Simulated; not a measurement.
# Collinear magnetic orders of FeBiO3, part 2 of 2

Aim: find out whether FeBiO3 carries moments, and which collinear order costs least.

Plane-wave spin-polarised DFT; first run at PBEsol; each input names its own settings.

So far, largest site moment (μB): step 2 (start 1: ferro ++) 3.13; step 3 (run 2 (antiferro +−)) 3.43.

## Step 4: Start 3: antiferro q=(0,1/2,1/2) +−+−

Level of this step: PBEsol; plane-wave spin-polarised DFT, collinear, default PAW files, self-consistent single point.

Wavevectors q are in fractions of the reciprocal vectors of the first cell as typed.

This order needs a doubled cell of 20 atoms.

Input file input.yaml:

```yaml
crystal:
  lattice:
    - [2.7938, 1.6130011821, 4.6223333333]
    - [-5.5876, 3.2260023642, 9.2446666666]
    - [-2.7938, -1.613001182, 9.2446666666]
  atoms:
    - { symbol: Fe, position: [0.2212, 0.0, 0.2212], spin: 4.0 }
    - { symbol: Fe, position: [0.2212, 0.5, 0.2212], spin: -4.0 }
    - { symbol: Fe, position: [0.7212, 0.0, 0.7212], spin: 4.0 }
    - { symbol: Fe, position: [0.7212, 0.5, 0.7212], spin: -4.0 }
    - { symbol: Bi, position: [0.0, 0.0, 0.0] }
    - { symbol: Bi, position: [0.0, 0.5, 0.0] }
    - { symbol: Bi, position: [0.5, 0.0, 0.5] }
    - { symbol: Bi, position: [0.5, 0.5, 0.5] }
    - { symbol: O, position: [0.3973, 0.7905, 0.9423] }
    - { symbol: O, position: [0.3973, 0.2905, 0.9423] }
    - { symbol: O, position: [0.9423, 0.937, 0.5233] }
    - { symbol: O, position: [0.9423, 0.437, 0.5233] }
    - { symbol: O, position: [0.5233, 0.2725, 0.3973] }
    - { symbol: O, position: [0.5233, 0.7725, 0.3973] }
    - { symbol: O, position: [0.4423, 0.563, 0.8973] }
    - { symbol: O, position: [0.4423, 0.063, 0.8973] }
    - { symbol: O, position: [0.0233, 0.2275, 0.4423] }
    - { symbol: O, position: [0.0233, 0.7275, 0.4423] }
    - { symbol: O, position: [0.8973, 0.2095, 0.0233] }
    - { symbol: O, position: [0.8973, 0.7095, 0.0233] }
magnetization:
  spin_polarized: true
kpoints:
  mp_grid: { grid: [8, 4, 8] }
hamiltonian:
  xc: pbesol
scf:
  occupations: { method: fermi_dirac, width: 0.05 }
  lower_state_search: "off"
checkpoint:
  write: ground.run
  compress: false
  write_wavefunctions: false
  write_every: 100000
```

On the command line:

```sh
$ dft run input.yaml --threads 8 --pin off --max-ram 15360MiB --backend cpu --events-out ev --progress --plain --runs-dir out
```

Numbers of over 12 decimals in the logs are rounded to 6 here.

Log:

```text
[...]
Free energy (F): -73487.636422 eV
[...]
Internal energy: -73487.626043 eV  (E = F + TS)
E sigma→0 (E₀):  -73487.631233 eV
Entropy (-TS):   -0.010379 eV (-0.519 meV/atom)
Fermi energy:    12.033354 eV
[...]
[key lines of the parts left out:]
SCF converged after 15 iterations
Magnetization: 0.0000 μB (98.0000 up, 98.0000 down)
```

Wall time 68 s (8 threads of Arm Neoverse V1, shared host); peak memory 3.5 GiB; 8.9 min of CPU time.

Site moment by atom:

| atom | site moment (μB) |
| --- | --- |
| Fe1 | 3.46 |
| Fe2 | -3.46 |
| Fe3 | 3.46 |
| Fe4 | -3.46 |
| Bi5 | 0.00 |
| Bi6 | 0.00 |
| Bi7 | 0.00 |
| Bi8 | 0.00 |
| O9 | -0.07 |
| O10 | 0.07 |
| O11 | 0.17 |
| O12 | -0.17 |
| O13 | -0.07 |
| O14 | 0.07 |
| O15 | -0.17 |
| O16 | 0.17 |
| O17 | 0.07 |
| O18 | -0.07 |
| O19 | -0.07 |
| O20 | 0.07 |

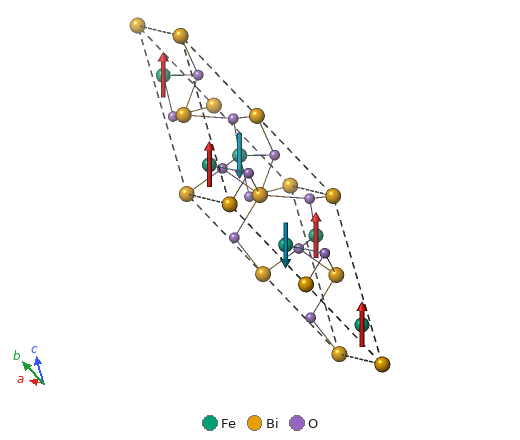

Site moment as arrows, the longest 3.46 μB. Up and down stand for the sign. Arrows give size and sign along the axis of quantisation, drawn up and down the page. The two directions have two colours. Bonds to atoms that aren't drawn are left out. Some periodic images of atoms are drawn too.

The run ends antiferromagnetic, with moments up to 3.46 μB, 40.7 meV an atom below the first run in free energy.

## Step 5: Run 4 (antiferro q=(0,0,1/2) +−+−)

A self-consistent run from these starting moments shows which magnetic state they lead to.

The cell is doubled to 20 atoms to hold this order.

This run holds the same structure in another cell (b 11.274 → 5.637 Å, c 9.791 → 11.274 Å, α 29.7 → 59.4°, β 54.1 → 59.4°).

Input file input.yaml:

```yaml
crystal:
  lattice:
    - [2.7938, 1.6130011821, 4.6223333333]
    - [-2.7938, 1.6130011821, 4.6223333333]
    - [0.0, -6.4520047282, 9.2446666666]
  atoms:
    - { symbol: Fe, position: [0.2212, 0.2212, 0.1106], spin: 4.0 }
    - { symbol: Fe, position: [0.2212, 0.2212, 0.6106], spin: -4.0 }
    - { symbol: Fe, position: [0.7212, 0.7212, 0.3606], spin: 4.0 }
    - { symbol: Fe, position: [0.7212, 0.7212, 0.8606], spin: -4.0 }
    - { symbol: Bi, position: [0.0, 0.0, 0.0] }
    - { symbol: Bi, position: [0.0, 0.0, 0.5] }
    - { symbol: Bi, position: [0.5, 0.5, 0.25] }
    - { symbol: Bi, position: [0.5, 0.5, 0.75] }
    - { symbol: O, position: [0.3973, 0.5233, 0.47115] }
    - { symbol: O, position: [0.3973, 0.5233, 0.97115] }
    - { symbol: O, position: [0.9423, 0.3973, 0.26165] }
    - { symbol: O, position: [0.9423, 0.3973, 0.76165] }
    - { symbol: O, position: [0.5233, 0.9423, 0.19865] }
    - { symbol: O, position: [0.5233, 0.9423, 0.69865] }
    - { symbol: O, position: [0.4423, 0.0233, 0.44865] }
    - { symbol: O, position: [0.4423, 0.0233, 0.94865] }
    - { symbol: O, position: [0.0233, 0.8973, 0.22115] }
    - { symbol: O, position: [0.0233, 0.8973, 0.72115] }
    - { symbol: O, position: [0.8973, 0.4423, 0.01165] }
    - { symbol: O, position: [0.8973, 0.4423, 0.51165] }
magnetization:
  spin_polarized: true
kpoints:
  mp_grid: { grid: [8, 8, 4] }
hamiltonian:
  xc: pbesol
scf:
  occupations: { method: fermi_dirac, width: 0.05 }
  lower_state_search: "off"
checkpoint:
  write: ground.run
  compress: false
  write_wavefunctions: false
  write_every: 100000
```

Log:

```text
[...]
Crystal: 20 atoms, lattice volume = 249.961 Å³
Basis set: ecut = 420 eV, 4863 PW (Γ)
Bands: 128, of which v1, the nominal top of the filled ones, is band 98 counted from 1 (97 counted from 0)
Symmetry: 1 space group operations
[...]
k-points: 132 of 256 (time reversal used)
[...]
Starting moments: Σ|m| = 16 μB on 4 of 20 sites
[...]
Free energy (F): -73487.411826 eV
[...]
Internal energy: -73487.398732 eV  (E = F + TS)
E sigma→0 (E₀):  -73487.405279 eV
Entropy (-TS):   -0.013094 eV (-0.655 meV/atom)
Fermi energy:    12.011551 eV
[...]
[key lines of the parts left out:]
SCF converged after 18 iterations
Magnetization: 0.0000 μB (98.0000 up, 98.0000 down)
```

Wall time 2.2 min (8 threads); peak memory 4.7 GiB.

The run ends antiferromagnetic, with moments up to 3.46 μB, 29.4 meV an atom below the first run in free energy.

## Step 6: Ranking

Lowest of the starts tried; no proof of the ground state. Ranking, by row:

```csv
typed order,final state,order kept,energy over the lowest (meV an atom),energy (meV a magnetic atom),largest moment (μB),net moment (μB a cell),atoms
antiferro +-,antiferromagnetic,yes,0,0,3.428,0,10
"antiferro q=(0,1/2,1/2) +-+-",antiferromagnetic,yes,22.76,113.8,3.458,0,20
"antiferro q=(0,0,1/2) +-+-",antiferromagnetic,yes,33.99,170,3.458,0,20
ferro ++,ferromagnetic,yes,63.44,317.2,3.128,7.966,10
```

## Step 7: Results

| Property | Result |
| --- | --- |
| lowest state found | antiferromagnetic (typed antiferro +−) |
| largest site moment in that state | 3.43 μB |
| net moment a cell in that state | 0 μB |
| next state | antiferromagnetic, 114 meV a magnetic atom higher |

What this shows: Of the runs that finished, the antiferromagnetic state from the start «antiferro +−» lies lowest, with moments up to 3.43 μB, 114 meV a magnetic atom below the next, another antiferromagnetic state. The moment on Fe1 and its copies runs from 3.13 to 3.46 μB over the orders, a modest change.

What this leaves open: Only free energies at a smearing of 0.05 eV are compared; with states at the Fermi level the differences shift at zero width. Only 4 distinct end states were reached, which is no proof of the ground state: further patterns and wavevectors are not in the ranking. The cell is a database entry; whether it is the phase that this substance takes at low temperature was not checked, so the results belong to this structure alone. The program's own search for lower states was off in the run that this rests on.

[Logs and program files are shortened in this print: banners, set-up blocks, solver, clock and traceback lines can be left out without a mark of their own.]

[Logs are printed without paths, hosts, clocks, repeated set-up lines and the standing remarks that a program may print on its own settings, such as how far it seeks lower states.]

[Hosts, paths, dates, database ids (printed as entryN), source tags and the programs' standing remarks are cut or masked in the printed files.]

[Where a cell is said to come from a database of computed structures, the database is the Materials Project.]
